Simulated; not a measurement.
# Cu_Al (−1) in a 54-atom cell of AlN (F-43m)

Wanted: the geometry of Cu_Al at charge −1 in AlN (F-43m), and the states that it brings. We take a cell of 54 host atoms with 1 Al taken out and 1 Cu put in.

Program: an electronic-structure code. Level of theory: plane-wave PAW DFT, r2SCAN; relaxation and single points of a defect supercell at fixed charge in a uniform background. Results are calculated unless marked as measured.

**1. Starting point**

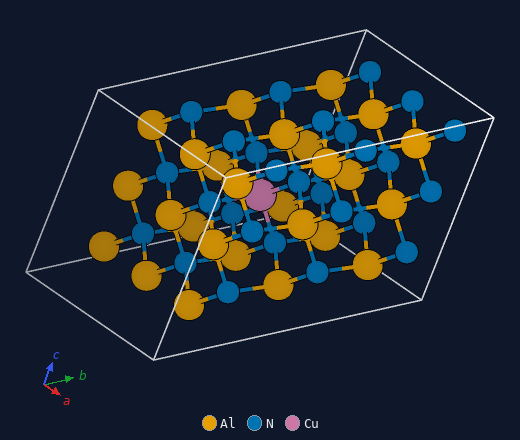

The cell as given, slightly off an axis (aluminium orange, nitrogen blue, copper pink).

The cell holds 54 atoms: 26 Al, 27 N and 1 Cu. Its edges and angles: a = 9.269 Å, b = 9.269 Å, c = 9.269 Å, α = 60.0°, β = 60.0°, γ = 60.0°. It derives from AlN (space group F-43m). Nearest the centre at fractional (0.333, 0.667, 0.667): Cu35 at 0.00 Å, N34 at 1.89 Å, N30 at 1.89 Å, N18 at 1.89 Å, N36 at 1.89 Å, Al23 at 3.09 Å, Al31 at 3.09 Å, Al5 at 3.09 Å. The cell carries charge −1.

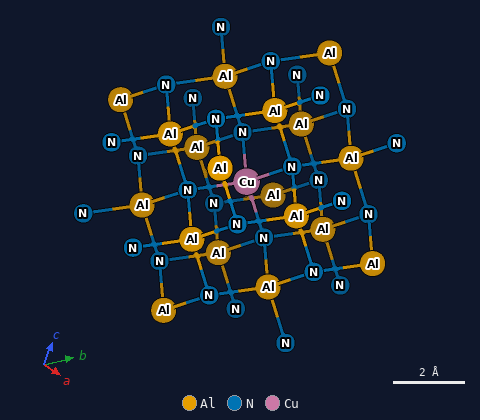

The atoms within 5 Å of the centre.

As a file:

```xyz
54
Lattice="0.0000 6.5542 6.5542 6.5542 0.0000 6.5542 6.5542 6.5542 0.0000" Properties=species:S:1:pos:R:3 pbc="T T T"
Al    0.0000    0.0000    0.0000
N     1.0924    1.0924    1.0924
Al    2.1847    2.1847    0.0000
N     3.2771    3.2771    1.0924
Al    4.3695    4.3695    0.0000
N     5.4618    5.4618    1.0924
Al    2.1847    0.0000    2.1847
N     3.2771    1.0924    3.2771
Al    4.3695    2.1847    2.1847
N     5.4618    3.2771    3.2771
Al    6.5542    4.3695    2.1847
N     7.6466    5.4618    3.2771
Al    4.3695    0.0000    4.3695
N     5.4618    1.0924    5.4618
Al    6.5542    2.1847    4.3695
N     7.6466    3.2771    5.4618
Al    8.7389    4.3695    4.3695
N     9.8313    5.4618    5.4618
Al    0.0000    2.1847    2.1847
N     1.0924    3.2771    3.2771
Al    2.1847    4.3695    2.1847
N     3.2771    5.4618    3.2771
Al    4.3695    6.5542    2.1847
N     5.4618    7.6466    3.2771
Al    2.1847    2.1847    4.3695
N     3.2771    3.2771    5.4618
Al    4.3695    4.3695    4.3695
N     5.4618    5.4618    5.4618
Al    6.5542    6.5542    4.3695
N     7.6466    7.6466    5.4618
Al    4.3695    2.1847    6.5542
N     5.4618    3.2771    7.6466
Al    6.5542    4.3695    6.5542
N     7.6466    5.4618    7.6466
Cu    8.7389    6.5542    6.5542
N     9.8313    7.6466    7.6466
Al    0.0000    4.3695    4.3695
N     1.0924    5.4618    5.4618
Al    2.1847    6.5542    4.3695
N     3.2771    7.6466    5.4618
Al    4.3695    8.7389    4.3695
N     5.4618    9.8313    5.4618
Al    2.1847    4.3695    6.5542
N     3.2771    5.4618    7.6466
Al    4.3695    6.5542    6.5542
N     5.4618    7.6466    7.6466
Al    6.5542    8.7389    6.5542
N     7.6466    9.8313    7.6466
Al    4.3695    4.3695    8.7389
N     5.4618    5.4618    9.8313
Al    6.5542    6.5542    8.7389
N     7.6466    7.6466    9.8313
Al    8.7389    8.7389    8.7389
N     9.8313    9.8313    9.8313
```

Known beforehand: the electronic dielectric constant, 4.64, and the static one, 8.51, computed on the host (DFPT, PBEsol, on the r2SCAN cell), and a cell off the functional's own equilibrium shifts the ionic part.

The cell's shortest repeat is 9.3 Å.

Spin is on, and the cell's moment is fixed at 1 μB.

**2. Relaxing the atoms, r2SCAN**

Random displacements of about 0.05 Å break the site symmetry at the start, so that the relaxation can reach a distorted minimum if there is one. Forces are taken at one point at (¼, ¼, ¼). The cell holds 1 electron more than the neutral one, with a uniform background that keeps it neutral on the whole. The electron count is odd, so at least one spin is unpaired; this run locks the moment at 1 μB.

qm1_M1.relax/input.yaml

```yaml
crystal:
  lattice:
    - [0.0, 6.55418986, 6.55418986]
    - [6.55418986, 0.0, 6.55418986]
    - [6.55418986, 6.55418986, 0.0]
  atoms:
    - { symbol: Al, position: [0.0, 0.0, 0.0] }
    - { symbol: "N", position: [0.08333333, 0.08333333, 0.08333333] }
    - { symbol: Al, position: [0.0, 0.0, 0.33333333] }
    - { symbol: "N", position: [0.08333333, 0.08333333, 0.41666667] }
    - { symbol: Al, position: [0.0, 0.0, 0.66666667] }
    - { symbol: "N", position: [0.08333333, 0.08333333, 0.75] }
    - { symbol: Al, position: [0.0, 0.33333333, 0.0] }
    - { symbol: "N", position: [0.08333333, 0.41666667, 0.08333333] }
    - { symbol: Al, position: [0.0, 0.33333333, 0.33333333] }
    - { symbol: "N", position: [0.08333333, 0.41666667, 0.41666667] }
    - { symbol: Al, position: [0.0, 0.33333333, 0.66666667] }
    - { symbol: "N", position: [0.08333333, 0.41666667, 0.75] }
    - { symbol: Al, position: [0.0, 0.66666667, 0.0] }
    - { symbol: "N", position: [0.08333333, 0.75, 0.08333333] }
    - { symbol: Al, position: [0.0, 0.66666667, 0.33333333] }
    - { symbol: "N", position: [0.08333333, 0.75, 0.41666667] }
    - { symbol: Al, position: [0.0, 0.66666667, 0.66666667] }
    - { symbol: "N", position: [0.08333333, 0.75, 0.75] }
    - { symbol: Al, position: [0.33333333, 0.0, 0.0] }
    - { symbol: "N", position: [0.41666667, 0.08333333, 0.08333333] }
    - { symbol: Al, position: [0.33333333, 0.0, 0.33333333] }
    - { symbol: "N", position: [0.41666667, 0.08333333, 0.41666667] }
    - { symbol: Al, position: [0.33333333, 0.0, 0.66666667] }
    - { symbol: "N", position: [0.41666667, 0.08333333, 0.75] }
    - { symbol: Al, position: [0.33333333, 0.33333333, 0.0] }
    - { symbol: "N", position: [0.41666667, 0.41666667, 0.08333333] }
    - { symbol: Al, position: [0.33333333, 0.33333333, 0.33333333] }
    - { symbol: "N", position: [0.41666667, 0.41666667, 0.41666667] }
    - { symbol: Al, position: [0.33333333, 0.33333333, 0.66666667] }
    - { symbol: "N", position: [0.41666667, 0.41666667, 0.75] }
    - { symbol: Al, position: [0.33333333, 0.66666667, 0.0] }
    - { symbol: "N", position: [0.41666667, 0.75, 0.08333333] }
    - { symbol: Al, position: [0.33333333, 0.66666667, 0.33333333] }
    - { symbol: "N", position: [0.41666667, 0.75, 0.41666667] }
    - { symbol: Cu, position: [0.33333333, 0.66666667, 0.66666667], spin: 1.0 }
    - { symbol: "N", position: [0.41666667, 0.75, 0.75] }
    - { symbol: Al, position: [0.66666667, 0.0, 0.0] }
    - { symbol: "N", position: [0.75, 0.08333333, 0.08333333] }
    - { symbol: Al, position: [0.66666667, 0.0, 0.33333333] }
    - { symbol: "N", position: [0.75, 0.08333333, 0.41666667] }
    - { symbol: Al, position: [0.66666667, 0.0, 0.66666667] }
    - { symbol: "N", position: [0.75, 0.08333333, 0.75] }
    - { symbol: Al, position: [0.66666667, 0.33333333, 0.0] }
    - { symbol: "N", position: [0.75, 0.41666667, 0.08333333] }
    - { symbol: Al, position: [0.66666667, 0.33333333, 0.33333333] }
    - { symbol: "N", position: [0.75, 0.41666667, 0.41666667] }
    - { symbol: Al, position: [0.66666667, 0.33333333, 0.66666667] }
    - { symbol: "N", position: [0.75, 0.41666667, 0.75] }
    - { symbol: Al, position: [0.66666667, 0.66666667, 0.0] }
    - { symbol: "N", position: [0.75, 0.75, 0.08333333] }
    - { symbol: Al, position: [0.66666667, 0.66666667, 0.33333333] }
    - { symbol: "N", position: [0.75, 0.75, 0.41666667] }
    - { symbol: Al, position: [0.66666667, 0.66666667, 0.66666667] }
    - { symbol: "N", position: [0.75, 0.75, 0.75] }
  host:
    repeats: [3, 3, 3]
    atoms:
      - { symbol: Al, position: [0.0, 0.0, 0.0] }
      - { symbol: "N", position: [0.25, 0.25, 0.25] }
total_charge: -1
basis:
  ecutwfc: 500
  xc_grid: 2
hamiltonian:
  xc: r2scan
  pseudopotentials: { kind: paw, paw: { folder: soft_1 } }
kpoints:
  mp_grid: { grid: [1, 1, 1], shift: [0.25, 0.25, 0.25] }
magnetization:
  spin_polarized: true
  initial_magnetization: 1
  spin_locking: { lock_magnetization: hard }
scf:
  occupations: { method: fixed }
  max_iter: 60
output:
  forces: true
  charged_corrections:
    epsilon: 4.64
    static_epsilon: 8.51
    defect_position: [0.333333, 0.666667, 0.666667]
relax:
  f_tol: 0.02
  max_steps: 80
  random_displacement: { amplitude: 0.05, seed: 8990 }
checkpoint:
  write: "../qm1_M1.relax.run"
  compress: false
  write_wavefunctions: true
  write_every: 100000
```

On the command line:

```
$ dft run input.yaml --threads 4 --pin off --max-ram 7536MiB --backend cpu --events-out ev --progress --plain --runs-dir out
```

Numbers of over 12 decimals in the logs are rounded to 6 here.

Log:

```text
[... repeated set-up lines and file paths are left out, and long positions are rounded to six places ...]
Warning: This run holds its total moment fixed (magnetization.spin_locking.lock_magnetization: hard) and mixes its density by anderson or broyden (scf.mixing.algorithm, typed or taken by auto). [...]
Engine: dft, aarch64-unknown-linux-gnu
Pseudopotentials: kind: paw
Pseudopotential: Al, paw, valence charge 3, recommended cutoff 500 eV (meta_gga), soft_1/Al.paw
Pseudopotential: N, paw, valence charge 5, recommended cutoff 500 eV (meta_gga), soft_1/N.paw
Pseudopotential: Cu, paw, valence charge 19, recommended cutoff 500 eV (meta_gga), soft_1/Cu.paw
Functional definition: r2SCAN
  parameter k0 = 0.174
  parameter k1 = 0.065
  parameter a1 = 4.9479
  exchange = r2scan_x(k0 = k0, k1 = k1, a1 = a1)
  correlation = r2scan_c
Crystal: 54 atoms, lattice volume = 563.102 Å³
Basis set: ecut = 500 eV, 14331 PW (Γ), exchange–correlation on 144×144×144 points (8 copies of the dense FFT grid, shifted against one another)
Bands: 171, of which v1, the nominal top of the filled ones, is band 117 counted from 1 (116 counted from 0)
Symmetry: 1 space group operations
k-points: 1
Non-local potential: Al, projectors of the file, l = 0: 2, l = 1: 2, l = 2: 1
Non-local potential: N, projectors of the file, l = 0: 2, l = 1: 2, l = 2: 1
Non-local potential: Cu, projectors of the file, l = 0: 3, l = 1: 2, l = 2: 3, l = 3: 1
PAW form: soft (Blöchl's): semilocal exchange-correlation on the pseudo side does not see the compensation charge
PAW frozen core: Al, regenerated for the run's functional (the file was generated under x = pbe(κ = 0.804, μ = 0.219515), c = pbe(β = 0.066725))
PAW frozen core: N, regenerated for the run's functional (the file was generated under x = pbe(κ = 0.804, μ = 0.219515), c = pbe(β = 0.066725))
PAW frozen core: Cu, regenerated for the run's functional (the file was generated under x = pbe(κ = 0.804, μ = 0.219515), c = pbe(β = 0.066725))
PAW one-centre angular grid: Al, 302 points (default); XC on 160 Gauss nodes
PAW one-centre angular grid: N, 302 points (default); XC on 160 Gauss nodes
PAW one-centre angular grid: Cu, 590 points (default); XC on 160 Gauss nodes
Initial density: superposition of atomic densities (chi_scale 0.1, normalization cell, long waves kept (reshape's long-wave potential 0.25 eV rms))
Starting moments: Σ|m| = 1 μB on 1 of 54 sites
Initial wavefunctions: pseudopotential atomic-orbital guess
Functional: x = r2scan, c = r2scan; τ floored in thin density (d = 2e-4 eV/Å³)
SCF iter   1: F=—  HF=-31164.983288 eV  |F-HF|=—  |Δ(HF+E_count)|=         —  Δρ=6.64e-2 (↑6.53e-2 ↓6.64e-2)  dr2=1.18e2  dr2_τ=3.54e0  dr2_m=5.47e-1  M=1.000 μB ∫|m|=1.041 μB  β_m=1.20  ethr=3.10e-3  ⟨swp⟩=5.0  Hψ=1086  notcnv=0  defer=102
preconditioner: auto → Resta (q_TF=auto, 2.355 Å⁻¹)  ε∞=3.5  [insulator: Δε(μ)=0.162 eV  Ē_g=14.973 eV  n_scr=136 (ndim 8)  ℏωp=23.5 eV  f_vac=0.000  ε∞_Penn≈3.5]
spin=Collinear: Resta preconditioning applied to the charge; magnetization (m = ρ↑ − ρ↓) channel mixes plain (no charge-response kernel on spin).
SCF iter   2: F=—  HF=-31142.524203 eV  |F-HF|=—  |Δ(HF+E_count)|=    2.25e1  Δρ=3.47e-2 (↑3.47e-2 ↓3.46e-2)  dr2=3.35e1  dr2_τ=2.53e-1  dr2_m=2.61e-2  M=1.000 μB ∫|m|=1.166 μB  β_m=1.20  ethr=3.10e-3  ⟨swp⟩=3.0  Hψ=598  notcnv=0  defer=105  κ⁻¹=1.0e0(r=1)
SCF iter   3: F=—  HF=-31139.521874 eV  |F-HF|=—  |Δ(HF+E_count)|=    3.00e0  Δρ=1.80e-2 (↑1.80e-2 ↓1.80e-2)  dr2=4.53e0  dr2_τ=4.63e-2  dr2_m=5.76e-2  M=1.000 μB ∫|m|=1.188 μB  β_m=1.20  ethr=3.10e-3  ⟨swp⟩=3.0  Hψ=484  notcnv=0  defer=104  κ⁻¹=7.9e-2(r=2)
SCF iter   4: F=—  HF=-31139.996345 eV  |F-HF|=—  |Δ(HF+E_count)|=   4.74e-1  Δρ=1.27e-2 (↑1.21e-2 ↓1.27e-2)  dr2=1.70e0  dr2_τ=2.43e-2  dr2_m=1.87e-2  M=1.000 μB ∫|m|=1.187 μB  β_m=1.20  ethr=1.94e-3  ⟨swp⟩=2.0  Hψ=362  notcnv=0  defer=105  κ⁻¹=1.1e-2(r=3)
SCF iter   5: F=—  HF=-31140.230571 eV  |F-HF|=—  |Δ(HF+E_count)|=   2.34e-1  Δρ=4.20e-3 (↑4.20e-3 ↓3.87e-3)  dr2=1.70e-1  dr2_τ=2.80e-3  dr2_m=1.18e-2  M=1.000 μB ∫|m|=1.160 μB  β_m=1.20  ethr=7.30e-4  ⟨swp⟩=2.0  Hψ=368  notcnv=0  defer=104  κ⁻¹=5.0e-3(r=4)
SCF iter   6: F=—  HF=-31140.273822 eV  |F-HF|=—  |Δ(HF+E_count)|=   4.33e-2  Δρ=1.23e-3 (↑1.13e-3 ↓1.23e-3)  dr2=1.66e-2  dr2_τ=2.68e-4  dr2_m=8.68e-5  M=1.000 μB ∫|m|=1.154 μB  β_m=1.20  ethr=7.31e-5  ⟨swp⟩=3.0  Hψ=479  notcnv=0  defer=105  κ⁻¹=9.3e-5(r=5)
SCF iter   7: F=—  HF=-31140.273564 eV  |F-HF|=—  |Δ(HF+E_count)|=   2.58e-4  Δρ=4.63e-4 (↑4.50e-4 ↓4.63e-4)  dr2=2.49e-3  dr2_τ=3.61e-5  dr2_m=9.54e-5  M=1.000 μB ∫|m|=1.159 μB  β_m=1.20  ethr=7.14e-6  ⟨swp⟩=2.0  Hψ=479  notcnv=0  defer=105  κ⁻¹=2.3e-5(r=6)
SCF iter   8: F=—  HF=-31140.274208 eV  |F-HF|=—  |Δ(HF+E_count)|=   6.44e-4  Δρ=2.88e-4 (↑2.63e-4 ↓2.88e-4)  dr2=1.06e-3  dr2_τ=7.95e-6  dr2_m=5.14e-6  M=1.000 μB ∫|m|=1.158 μB  β_m=1.20  ethr=1.07e-6  ⟨swp⟩=2.0  Hψ=579  notcnv=0  defer=105  κ⁻¹=3.0e-6(r=7)
SCF iter   9: F=—  HF=-31140.274824 eV  |F-HF|=—  |Δ(HF+E_count)|=   6.16e-4  Δρ=1.70e-4 (↑1.04e-4 ↓1.70e-4)  dr2=2.85e-4  dr2_τ=2.04e-6  dr2_m=1.29e-5  M=1.000 μB ∫|m|=1.157 μB  β_m=1.20  ethr=4.55e-7  ⟨swp⟩=2.0  Hψ=479  notcnv=0  defer=105  κ⁻¹=8.6e-7(r=8)
[...]
relax step  13: F+E_penalty+E_count = -31141.95621156 eV  Δ(F+E_penalty+E_count) = -3.759e-5 eV  max|allowed force component| = 4.915e-3 eV/Å  Δτ_max = 0.0018 Å  (8 SCF iters, accepted)
[...]
relax step  14: F+E_penalty+E_count = -31141.95622384 eV  Δ(F+E_penalty+E_count) = -1.228e-5 eV  max|allowed force component| = 2.706e-3 eV/Å  Δτ_max = 0.0010 Å  (8 SCF iters, accepted)
NSCF: frozen V_eff on 1 k-points
the band table was solved once a step of the walk had ended and its energy, with any forces and stress, was formed, with the checks that follow a solve (1943 applications of the Hamiltonian). They found nothing against the state; [...]
iter 1 solved again at ethr=3.51e-11 eV; its pass at ethr=3.10e-3 eV (dr2=8.18e-8 eV) is discarded
SCF iter   1: F=—  HF=-31141.956224 eV  |F-HF|=—  |Δ(HF+E_count)|=         —  Δρ=2.88e-6 (↑2.88e-6 ↓2.86e-6)  dr2=8.18e-8  dr2_τ=7.11e-10  dr2_m=1.41e-9  M=1.000 μB ∫|m|=1.151 μB  β_m=1.20  ethr=3.51e-11  ⟨swp⟩=1.0  Hψ=952  notcnv=0
SCF iter   2: F=-31141.956224 eV  HF=-31141.956224 eV  |F-HF|=5.01e-8  |Δ(HF+E_count)|=   4.65e-8  Δρ=2.32e-6 (↑2.07e-6 ↓2.32e-6)  dr2=4.94e-8  dr2_τ=3.30e-10  dr2_m=2.15e-10  M=1.000 μB ∫|m|=1.151 μB  ethr=3.51e-11  ⟨swp⟩=3.0  Hψ=816  notcnv=0
SCF 15 converged in 2 iterations: F = -31141.956224 eV  dr2 = 4.94e-8
NSCF: frozen V_eff on 1 k-points
the band table was solved once a step of the walk had ended and its energy, with any forces and stress, was formed, with the checks that follow a solve (1356 applications of the Hamiltonian). They found nothing against the state; [...]
SCF converged after 2 iterations
Stability not checked: this state was not tested for a lower state beside it, because the mixer in use, unlike msr1, does not test its closes by its own steps (another_mixer; see scf.mixing.algorithm and scf.lower_state_search)
Magnetization: 1.0000 μB (117.0000 up, 116.0000 down)
Absolute magnetization: 1.1506 μB (∫|ρ↑−ρ↓|, with the PAW one-centre terms)
Spin contamination: 0.0039 ħ² per cell (⟨S²⟩ above its minimum at these occupations)
Per-site moments (μB) at R_I (Å): [(-1.8799066330055208e-6, 0.778372), (-0.000117869, 0.780930), (-1.5859372431887444e-6, 0.778819), [... 51 left out ...]
Free energy (F): -31141.956224 eV
Harris-Foulkes:  -31141.956224 eV  (|F-HF|=5.01e-8)
Internal energy: -31141.956224 eV  (E = F + TS)
E sigma→0 (E₀):  -31141.956224 eV
Fermi energy:    8.436645 (↑ 8.160999, ↓ 8.436645) eV
--- Per-component energies (eV) ---
  E_band       = -194.716527
  E_kinetic    = 4512.219611
  E_local      = -13102.285142  (includes V_loc(G=0)·N_el)
  E_nonlocal   = 2064.095787
  E_hartree    = 5423.107410
  E_xc         = -2634.722338
  E_vxc        = -3252.058650  (∫ρ·V_xc dr)
  E_paw        = -17687.471899  (= ΣΔE_a)
  E_vpaw       = -1437.353780  (= ΣTr[D̂ρ^β])
  E_aug_tail   = 0.000262  (compensation charges beyond the density's cutoff)
  E_vtau       = 174.449895  (kinetic-family band-sum trace: ∫τ·v_τ [+ j·A + Jᵃ·Aᵃ] dr)
  E_ewald      = -9714.237748
  E_core_change = -2.662167  (= ΣΔE_core)
  E_smearing   = -0.000000  (= −TS)
  E_closure    = 0.000000  (closes the sum)
  E_deformation_potential = -17.222839  (in the stress; not in F)
  Σ components = -31141.956224   (vs F -31141.956224, Δ=0.00e0)
--- Forces (eV/Å), atoms counted from 1 ---
  atom   1  Al     0.00046759    -0.00018184    -0.00050375
  atom   2  N      0.00004929    -0.00054028     0.00034628
  [... 2 atoms left out ...]
  atom   5  Al     0.00085067     0.00039683     0.00205769
  [... 7 atoms left out ...]
  atom  13  Al     0.00034013     0.00009286     0.00042579
  [... 4 atoms left out ...]
  atom  18  N     -0.00007119     0.00122696    -0.00072308
  [... 4 atoms left out ...]
  atom  23  Al    -0.00022172    -0.00021479    -0.00028921
  [... 6 atoms left out ...]
  atom  30  N      0.00180512    -0.00026984    -0.00051326
  atom  31  Al     0.00000742    -0.00038371     0.00041956
  [... 2 atoms left out ...]
  atom  34  N      0.00101726     0.00088931     0.00108840
  atom  35  Cu     0.00106894    -0.00040369    -0.00058651
  atom  36  N     -0.00091562    -0.00089663    -0.00018835
  [... 16 atoms left out ...]
  atom  53  Al    -0.00016865     0.00017930     0.00049654
  [... 1 atom left out ...]
  max |Σ_I F_I| component: 6.22e-3 eV/Å
--- Charged-cell corrections in eV (Makov–Payne, q = -1.000 e, ε = 8.510) ---
  F (periodic)     = -31141.956224  (uncorrected; the corrections below are reported, never added to it)
  E_corr1          = +0.295917  (monopole, q²α_M/2εL)
  F Makov-Payne    = -31141.660307  (F + E_corr1; no measured alignment; for a localised charge, not one spread in a band: unchecked)
  no potential alignment in this run, which stands beside a crystal: run the host's input off dft write-host-input, and read the two finished runs by dft place-levels (neither reads a slab, a wire or a sheet, whose cell leaves a vacuum)
--- Band table (eV) ---
  k-point 0 ↑: bands = ["-108.0712", "-64.5162", "-63.8864", "-63.2189", [... 163 left out ...] "18.0552", "18.1997", "18.7970", "18.9585"]
  k-point 0 ↓: bands = ["-107.1643", "-63.1353", "-63.0158", "-62.8541", [... 163 left out ...] "18.0791", "18.2315", "18.8048", "18.9612"]
--- Relaxed structure (14 steps of the walk, 12 accepted, 0 SCFs on fresh bases) ---
  F+E_penalty+E_count = -31141.95622384 eV   max|allowed force component| = 2.706e-3 eV/Å
  atoms:
    - { symbol: Al, position: [0.000723, -0.000630, -0.000740] }
    - { symbol: N, position: [0.083773, 0.083379, 0.083326] }
    [... 2 atoms left out ...]
    - { symbol: Al, position: [0.000197, -0.000532, 0.666759] }
    [... 7 atoms left out ...]
    - { symbol: Al, position: [0.001327, 0.667869, -0.003097] }
    [... 4 atoms left out ...]
    - { symbol: N, position: [0.067913, 0.757776, 0.752488] }
    [... 4 atoms left out ...]
    - { symbol: Al, position: [0.334136, -0.003237, 0.668624] }
    [... 6 atoms left out ...]
    - { symbol: N, position: [0.425341, 0.400307, 0.752550] }
    - { symbol: Al, position: [0.334521, 0.666959, -0.001390] }
    [... 2 atoms left out ...]
    - { symbol: N, position: [0.420175, 0.752719, 0.403025] }
    - { symbol: Cu, position: [0.334241, 0.666702, 0.664021] }
    - { symbol: N, position: [0.422389, 0.754827, 0.757254] }
    [... 16 atoms left out ...]
    - { symbol: Al, position: [0.664319, 0.666582, 0.668626] }
    [... 1 atom left out ...]
```

The job ended after 4.2 min (4 threads of Arm Neoverse V2, shared host; peak memory 1.9 GiB).

(Continued in part 2 of 2.)

[Logs are printed without paths, hosts, clocks, repeated set-up lines and the standing remarks that a program may print on its own settings, such as how far it seeks lower states.]

[Hosts, paths, dates, database ids (printed as entryN), source tags and the programs' standing remarks are cut or masked in the printed files.]

[A defect's name tells the site on which it was built; relaxed atoms can leave that site.]

[For some hosts the program warned that the k-mesh of the response run may be too coarse for force constants and the static dielectric constant; such warnings are not shown here.]
